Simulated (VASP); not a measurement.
# Single-point calculation of Cu₂RhO₂

System: Cu₂RhO₂ (slab, 5 atoms in the cell).
Method: Kohn-Sham DFT of a periodic cell, LDA, VASP PAW LDA potentials, recommended, no spin polarisation (VASP 6.6.1).

The structure derives from an entry of the Crystallography Open Database. It belongs to a series of runs on one base structure; here: scf = ALGO=Normal IMIX=4 AMIX=0.8 BMIX=1.0 MAXMIX=-45 NELMDL=-5 EDIFF=1e-06 NELM=80 empty=6; the (0 0 1) slab of CuRhO2, cut from the database cell, not relaxed.

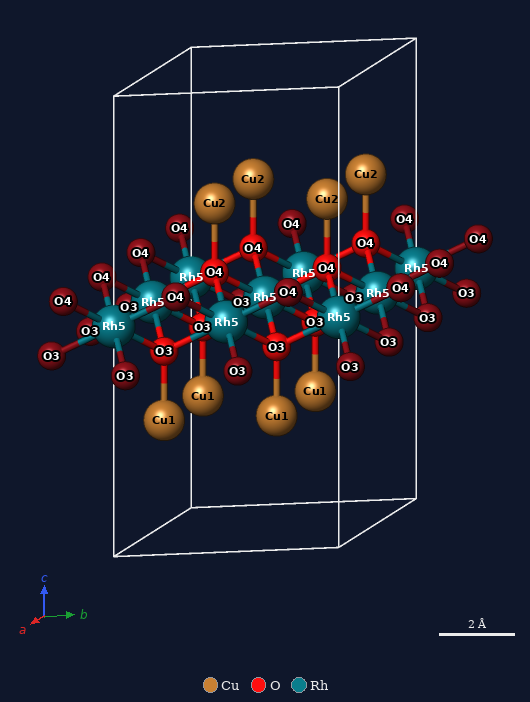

**Figure 1.** The structure as given in the input (ball-and-stick view of the 2 × 2 repeat of the cell, with the vacuum cut short, seen slightly off an axis; neighbours outside the cell are drawn fainter; atoms are numbered from 1 in the order of the input).

## INCAR
```
SYSTEM = Cu2RhO2
ALGO = Normal
AMIX = 0.8
BMIX = 1.0
DIPOL = 0.5 0.5 0.500
EDIFF = 1E-6
ENCUT = 520
GGA = CA
IDIPOL = 3
IMIX = 4
ISIF = 2
ISMEAR = 0
LASPH = .True.
LCHARG = .False.
LDIPOL = .True.
LREAL = .False.
LWAVE = .False.
MAXMIX = -45
NBANDS = 30
NELM = 80
NELMDL = -5
PREC = Accurate
SIGMA = 0.05
```

## KPOINTS
```
k-points
0
Gamma
  6 6 1
  0 0 0
```

## POSCAR
```
Cu2RhO2
1.0
    3.0750008155      0.0000000000      0.0000000000
   -1.5375004078      2.6630288230      0.0000000000
    0.0000000000      0.0000000000     20.7216700000
Cu O Rh
2 2 1
Direct
    0.6666666667      0.3333333333      0.3619399402
    0.3333333333      0.6666666667      0.6380600598
    0.6666666667      0.3333333333      0.4538879400
    0.3333333333      0.6666666667      0.5461120600
    0.0000000000      0.0000000000      0.5000000000
```

Hardware: 1 thread of AMD EPYC (Zen 3), 192 GiB of memory available, shared host.

Launched with:
```bash
cat potpaw_LDA.64/Cu/POTCAR potpaw_LDA.64/O/POTCAR potpaw_LDA.64/Rh_pv/POTCAR > POTCAR
mpirun -np 1 vasp_std > vasp.out
```

## OSZICAR
```
N       E                     dE             d eps       ncg     rms          rms(c)
DAV:   1     0.546517803132E+03    0.54652E+03   -0.23407E+04   468   0.168E+03
DAV:   2     0.479402394189E+02   -0.49858E+03   -0.46079E+03   480   0.435E+02
DAV:   3    -0.283578161885E+02   -0.76298E+02   -0.71885E+02   628   0.190E+02
DAV:   4    -0.333634188405E+02   -0.50056E+01   -0.48669E+01   596   0.505E+01
DAV:   5    -0.334786037701E+02   -0.11518E+00   -0.11366E+00   520   0.750E+00    0.284E+01
DAV:   6    -0.488304352683E+02   -0.15352E+02   -0.14368E+02   626   0.219E+02    0.306E+01
DAV:   7    -0.306307761493E+02    0.18200E+02   -0.10144E+02   688   0.161E+02    0.140E+01
DAV:   8    -0.308601518058E+02   -0.22938E+00   -0.22392E+01   624   0.467E+01    0.138E+01
DAV:   9    -0.300318258391E+02    0.82833E+00   -0.13372E+01   610   0.735E+01    0.778E+00
DAV:  10    -0.290679766823E+02    0.96385E+00   -0.18088E+00   676   0.200E+01    0.216E+00
DAV:  11    -0.290058143154E+02    0.62162E-01   -0.24636E-01   628   0.494E+00    0.980E-01
DAV:  12    -0.289917203523E+02    0.14094E-01   -0.39617E-02   646   0.354E+00    0.290E-01
DAV:  13    -0.289902463846E+02    0.14740E-02   -0.72169E-03   694   0.166E+00    0.135E-01
DAV:  14    -0.289900342455E+02    0.21214E-03   -0.12089E-03   614   0.268E-01    0.689E-02
DAV:  15    -0.289900753698E+02   -0.41124E-04   -0.80446E-04   582   0.617E-01    0.656E-02
DAV:  16    -0.289900047844E+02    0.70585E-04   -0.47022E-04   640   0.419E-01    0.291E-02
DAV:  17    -0.289900987630E+02   -0.93979E-04   -0.58333E-05   608   0.550E-02    0.208E-02
DAV:  18    -0.289901872832E+02   -0.88520E-04   -0.69537E-05   494   0.995E-02    0.114E-02
DAV:  19    -0.289902725635E+02   -0.85280E-04   -0.21281E-05   626   0.722E-02    0.134E-02
DAV:  20    -0.289903971732E+02   -0.12461E-03   -0.41728E-05   540   0.102E-01    0.886E-03
DAV:  21    -0.289904144861E+02   -0.17313E-04   -0.35234E-06   420   0.264E-02    0.380E-03
DAV:  22    -0.289904172732E+02   -0.27871E-05   -0.11911E-06   308   0.161E-02    0.785E-04
DAV:  23    -0.289904179846E+02   -0.71138E-06   -0.47456E-07   266   0.747E-03
   1 F= -.28990418E+02 E0= -.28986700E+02  d E =-.743656E-02
```

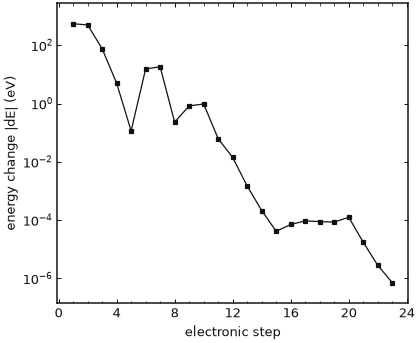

**Figure 2.** Convergence of the self-consistent field: energy change |dE| against the electronic step. It takes 23 electronic steps. The density is held fixed in the first few steps, and dE rises again when its update begins.

## Parts of OUTCAR
```
SYSTEM = Cu2RhO2
   AMIX = 0.8
   EDIFF = 1E-6
   ENCUT = 520
   GGA = CA
   IMIX = 4
   ISIF = 2
   ISMEAR = 0
   LASPH = .True.
   LREAL = .False.
   NELM = 80
   NELMDL = -5
   PREC = Accurate

 Found      7 irreducible k-points:

 Following reciprocal coordinates:
            Coordinates               Weight
  0.000000  0.000000  0.000000      1.000000
  0.166667  0.000000  0.000000      6.000000
  0.333333  0.000000  0.000000      6.000000
  0.500000  0.000000  0.000000      3.000000
  0.166667  0.166667  0.000000      6.000000
  0.333333  0.166667  0.000000     12.000000
   k-points           NKPTS =      7   k-points in BZ     NKDIM =      7   number of bands    NBANDS=     30
   number of dos      NEDOS =    301   number of ions     NIONS =      5
   total plane-waves  NPLWV =  92160
   dimension x,y,z NGX =    24 NGY =   24 NGZ =  160
   dimension x,y,z NGXF=    48 NGYF=   48 NGZF=  320
   ions per type =               2   2   1
   NGX,Y,Z   is equivalent  to a cutoff of  12.98, 12.98, 12.84 a.u.
   NGXF,Y,Z  is equivalent  to a cutoff of  25.95, 25.95, 25.67 a.u.
 SYSTEM =  Cu2RhO2
   PREC   = accura    normal or accurate (medium, high low for compatibility)
   ISTART =      0    job   : 0-new  1-cont  2-samecut
   ICHARG =      2    charge: 1-file 2-atom 10-const
   ISPIN  =      1    spin polarized calculation?
   LNONCOLLINEAR =      F non collinear calculations
   LSORBIT =      F    spin-orbit coupling
   LASPH  =      T    aspherical Exc in radial PAW
   ENCUT  =  520.0 eV  38.22 Ry    6.18 a.u.   5.72  5.72 38.53*2*pi/ulx,y,z
   NELM   =     80;   NELMIN=  2; NELMDL= -5     # of ELM steps
   EDIFF  = 0.1E-05   stopping-criterion for ELM
   LREAL  =      F    real-space projection
   EDIFFG = 0.1E-04   stopping-criterion for IOM
   NSW    =      0    number of steps for IOM
   IBRION =     -1    ionic relax: 0-MD 1-quasi-New 2-CG
   NFREE  =      0    steps in history (QN), initial steepest desc. (CG)
   ISIF   =      2    stress and relaxation
   ISYM   =      2    0-nonsym 1-usesym 2-fastsym
   POTIM  = 0.5000    time-step for ionic-motion
   TEBEG  =    0.0;   TEEND  =   0.0 temperature during run
   PSTRESS=    0.0 pullay stress
   NELECT =      49.0000    total number of electrons
   NUPDOWN=      -1.0000    fix difference up-down
   EMIN   =  10.00;   EMAX   =-10.00  energy-range for DOS
   EFERMI =   0.00;   METHOD = LEGACY
   ISMEAR =     0;   SIGMA  =   0.05  broadening in eV -4-tet -1-fermi 0-gaus
   EFERMI_NEDOS =   21; number of points for ismear=-14 and -15
   IALGO  =     38    algorithm
   IMIX   =      4    mixing-type and parameters
     AMIX     =   0.80;   BMIX     =  1.00
     AMIX_MAG =   3.20;   BMIX_MAG =  1.00
  volume/ion in A,a.u.               =      33.94       229.02
  Fermi-wavevector in a.u.,A,eV,Ry     =   1.082077  2.044829 15.930940  1.170891
  Thomas-Fermi vector in A             =   2.218110
   LORBIT       =      0    0 simple, 1 ext, 2 COOP (PROOUT), +10 PAW based schemes
   GGA     = CA    functional components
   LHFCALC =     F    Hartree Fock is set to
   AEXX    =    0.0000 exact exchange contribution
   IVDW    =     0    specifies the selected vdW correction
   LEPSILON=     F    determine dielectric tensor
   LRPA    =     F    only Hartree local field effects (RPA)
 non-spin polarized calculation
 Gauss-broadening in eV      SIGMA  =   0.05
  energy-cutoff  :      520.00
  volume of cell :      169.69
 maximum number of plane-waves:      4584
 NGX is ok and might be reduce to    24
   NGX = 11   NGY = 11   NGZ = 77

 dipolmoment           0.000000      0.000000     -0.000000 electrons x Angstroem

 number of electron      49.0000007 magnetization

 dipolmoment           0.000000      0.000000      0.000000 electrons x Angstroem

 Free energy of the ion-electron system (eV)
  ---------------------------------------------------
  ext. energy  EPLUGINS =         0.00000000
  ---------------------------------------------------
  free energy    TOTEN  =       -28.99041798 eV

  energy without entropy =      -28.98298142  energy(sigma->0) =      -28.98669970

 E-fermi :  -1.0504     XC(G=0):  -5.3286     alpha+bet : -4.2703

 val. band max:       -1.0656079739   @ k =   0.1667   0.1667   0.0000
 cond. band min:      -1.0140808011   @ k =   0.1667   0.1667   0.0000
 fundamental gap:      0.0515271728
 Fermi energy:        -1.0503648927

 k-point     1 :       0.0000    0.0000    0.0000
  band No.  band energies     occupation
      1     -47.9869      2.00000
      2     -47.9869      2.00000
      3     -47.9038      2.00000
      4     -21.5230      2.00000
      5     -19.9312      2.00000
      6      -9.3204      2.00000
      7      -8.7036      2.00000
      8      -8.7036      2.00000
      9      -6.6613      2.00000
     10      -4.8377      2.00000
     11      -4.8377      2.00000
     12      -4.6765      2.00000
     13      -4.5053      2.00000
     14      -3.3563      2.00000
     15      -3.3563      2.00000
     16      -2.9585      2.00000
     17      -2.9585      2.00000
     18      -2.9348      2.00000
     19      -2.9348      2.00000
     20      -2.6878      2.00000
     21      -2.6878      2.00000
     22      -2.6869      2.00000
     23      -2.4523      2.00000
     24      -2.4523      2.00000
     25      -1.7527      2.00000
     26      -0.9957      0.12213
     27       1.5825      0.00000
     28       1.5825      0.00000
     29       2.3111      0.00000
     30       3.0896      0.00000

 k-point     2 :       0.1667    0.0000    0.0000
  band No.  band energies     occupation
      1     -48.0341      2.00000
      2     -47.9975      2.00000
      3     -47.8960      2.00000
      4     -21.2488      2.00000
      5     -20.0568      2.00000
      6      -9.0012      2.00000
      7      -8.8345      2.00000
      8      -8.4344      2.00000
      9      -6.2591      2.00000
     10      -5.8781      2.00000
     11      -5.4570      2.00000
     12      -4.1822      2.00000
     13      -4.1635      2.00000
     14      -3.1858      2.00000
     15      -3.0256      2.00000
     16      -3.0018      2.00000
     17      -2.9384      2.00000
     18      -2.8422      2.00000
     19      -2.8336      2.00000
     20      -2.8127      2.00000
     21      -2.6933      2.00000
     22      -2.5464      2.00000
     23      -2.3826      2.00000
     24      -2.2573      2.00000
     25      -1.4570      2.00000
     26      -0.9565      0.00791
     27       0.8900      0.00000
     28       1.3863      0.00000
     29       3.0601      0.00000
     30       3.6492      0.00000

 k-point     3 :       0.3333    0.0000    0.0000
  band No.  band energies     occupation
      1     -48.1273      2.00000
      2     -48.0186      2.00000
      3     -47.8804      2.00000
      4     -20.7216      2.00000
      5     -20.2408      2.00000
      6      -9.0161      2.00000
      7      -8.1158      2.00000
      8      -7.9700      2.00000
      9      -7.4646      2.00000
     10      -5.9190      2.00000
     11      -5.6750      2.00000
     12      -3.7006      2.00000
     13      -3.5239      2.00000
     14      -3.2652      2.00000
     15      -2.9539      2.00000
     16      -2.8722      2.00000
     17      -2.7928      2.00000
     18      -2.7071      2.00000
     19      -2.5675      2.00000
     20      -2.5629      2.00000
     21      -2.5048      2.00000
     22      -2.3552      2.00000
     23      -2.0847      2.00000
     24      -1.9451      2.00000
     25      -1.2644      2.00000
     26      -0.7050      0.00000
     27       0.7817      0.00000
     28       1.2725      0.00000
     29       4.6010      0.00000
     30       4.7308      0.00000

 k-point     4 :       0.5000    0.0000    0.0000
  band No.  band energies     occupation
      1     -48.1734      2.00000
      2     -48.0291      2.00000
      3     -47.8725      2.00000
      4     -20.6156      2.00000
      5     -20.1467      2.00000
      6      -9.3359      2.00000
      7      -7.8468      2.00000
      8      -7.5728      2.00000
      9      -7.3891      2.00000
     10      -6.1180      2.00000
     11      -5.8450      2.00000
     12      -3.7491      2.00000
     13      -3.5331      2.00000
     14      -3.3676      2.00000
     15      -2.8971      2.00000
     16      -2.8080      2.00000
     17      -2.7668      2.00000
     18      -2.6041      2.00000
     19      -2.4239      2.00000
     20      -2.4239      2.00000
     21      -2.3987      2.00000
     22      -2.3820      2.00000
     23      -2.0745      2.00000
     24      -1.7950      2.00000
     25       0.4245      0.00000
     26       1.0385      0.00000
     27       1.1542      0.00000
     28       1.3773      0.00000
     29       2.0105      0.00000
     30       2.2147      0.00000

 k-point     5 :       0.1667    0.1667    0.0000
  band No.  band energies     occupation
      1     -48.0950      2.00000
      2     -48.0225      2.00000
      3     -47.8843      2.00000
      4     -20.8250      2.00000
      5     -20.2313      2.00000
      6      -8.8020      2.00000
      7      -8.4262      2.00000
      8      -8.1875      2.00000
      9      -6.9244      2.00000
     10      -6.4043      2.00000
     11      -5.5245      2.00000
     12      -3.5724      2.00000
     13      -3.4554      2.00000
     14      -3.1547      2.00000
     15      -3.1202      2.00000
     16      -3.0267      2.00000
     17      -2.9967      2.00000
     18      -2.8122      2.00000
     19      -2.7687      2.00000
     20      -2.6381      2.00000
     21      -2.4958      2.00000
     22      -2.2480      2.00000
     23      -2.1826      2.00000
     24      -2.0486      2.00000
     25      -1.0656      1.33363
     26      -1.0141      0.30476
     27       0.7415      0.00000
     28       1.0110      0.00000
     29       4.3042      0.00000
     30       4.5342      0.00000

 k-point     6 :       0.3333    0.1667    0.0000
  band No.  band energies     occupation
      1     -48.1491      2.00000
      2     -48.0538      2.00000
      3     -47.8726      2.00000
      4     -20.5037      2.00000
      5     -20.2665      2.00000
      6      -8.8608      2.00000
      7      -8.1979      2.00000
      8      -7.5888      2.00000
      9      -7.2783      2.00000
     10      -6.6239      2.00000
     11      -5.8316      2.00000
     12      -3.4921      2.00000
     13      -3.3185      2.00000
     14      -3.1987      2.00000
     15      -2.9706      2.00000
     16      -2.9056      2.00000
     17      -2.7962      2.00000
     18      -2.7499      2.00000
     19      -2.6574      2.00000
     20      -2.5710      2.00000
     21      -2.4184      2.00000
     22      -2.4054      2.00000
     23      -1.8945      2.00000
     24      -1.6376      2.00000
     25      -0.0338      0.00000
     26       0.3725      0.00000
     27       1.0251      0.00000
     28       1.2506      0.00000
     29       3.7545      0.00000
     30       3.8502      0.00000

 [... further k-points ...]

------------------------ aborting loop because EDIFF is reached ----------------------------------------

 vacuum level on the upper side and lower side of the slab       (xc-potential included)        -0.102        -0.102

  FORCE on cell =-STRESS in cart. coord.  units (eV):
  Direction    XX          YY          ZZ          XY          YZ          ZX
  --------------------------------------------------------------------------------------
  -------------------------------------------------------------------------------------
  Total       -4.7962697     -4.7962697     -1.1380376      0.0000000      0.0000000     -0.0000000
  in kB      -45.2864547    -45.2864547    -10.7453690      0.0000000      0.0000000     -0.0000000
  external PRESSURE =     -33.7727595 kB  Pullay stress =       0.0000000 kB

 VOLUME and BASIS-vectors are now :
 -----------------------------------------------------------------------------
  energy-cutoff  :      520.00
  volume of cell :      169.69
      direct lattice vectors                 reciprocal lattice vectors
     3.075000816  0.000000000  0.000000000     0.325203166  0.187756135  0.000000000
    -1.537500408  2.663028823  0.000000000     0.000000000  0.375512271  0.000000000
     0.000000000  0.000000000 20.721670000     0.000000000  0.000000000  0.048258659

 POSITION                                       TOTAL-FORCE (eV/Angst)
 -----------------------------------------------------------------------------------
      1.53750      0.88768      7.50000        -0.000000      0.000000      0.351674
     -0.00000      1.77535     13.22167        -0.000000     -0.000000     -0.351674
      1.53750      0.88768      9.40532        -0.000000     -0.000000     -0.495053
     -0.00000      1.77535     11.31635         0.000000      0.000000      0.495053
      0.00000      0.00000     10.36083        -0.000000      0.000000     -0.000000
 -----------------------------------------------------------------------------------
    total drift:                                0.000000     -0.000000      0.000000

  FREE ENERGIE OF THE ION-ELECTRON SYSTEM (eV)
  ---------------------------------------------------
  free  energy   TOTEN  =       -28.9904179846 eV

  energy  without entropy=      -28.9829814238  energy(sigma->0) =      -28.98669970

 vacuum level on the upper side and lower side of the slab         3.955         3.955
```

## CONTCAR
```
Cu2RhO2
   1.00000000000000
     3.0750008155000002    0.0000000000000000    0.0000000000000000
    -1.5375004078000001    2.6630288229999999    0.0000000000000000
     0.0000000000000000    0.0000000000000000   20.7216699999999996
  Cu              O               Rh
     2     2     1
Direct
     0.6666666667000030    0.3333333332999970    0.3619399402000028
     0.3333333332999970    0.6666666667000030    0.6380600597999972
     0.6666666667000030    0.3333333332999970    0.4538879400000013
     0.3333333332999970    0.6666666667000030    0.5461120599999987
     0.0000000000000000    0.0000000000000000    0.5000000000000000

  0.00000000E+00  0.00000000E+00  0.00000000E+00
  0.00000000E+00  0.00000000E+00  0.00000000E+00
  0.00000000E+00  0.00000000E+00  0.00000000E+00
  0.00000000E+00  0.00000000E+00  0.00000000E+00
  0.00000000E+00  0.00000000E+00  0.00000000E+00
```

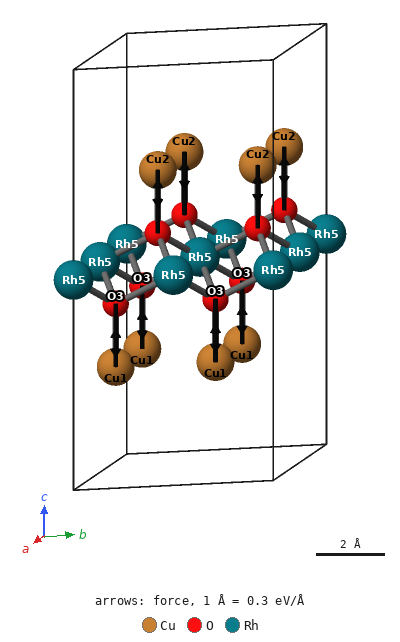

**Figure 3.** Forces on the atoms as black arrows (ball-and-stick view of the 2 × 2 repeat of the cell, with the vacuum cut short, seen slightly off an axis; atoms are numbered from 1 in the order of the input). The largest act on O3, O4 (0.50 eV/Å); Cu1, Cu2 (0.35 eV/Å). The geometry is not a stationary point of this energy.

## Summary

```tsv
quantity	value
outcome	converged
electrons treated	49
free energy	−28.9904 eV
Fermi energy	−1.050 eV
gap on the k-point mesh	none (metallic)
largest force (length of the vector)	0.495 eV/Å
wall time	69 s
peak memory	0.2 GiB
```

The run has no spin polarisation, so a magnetic state may lie lower.
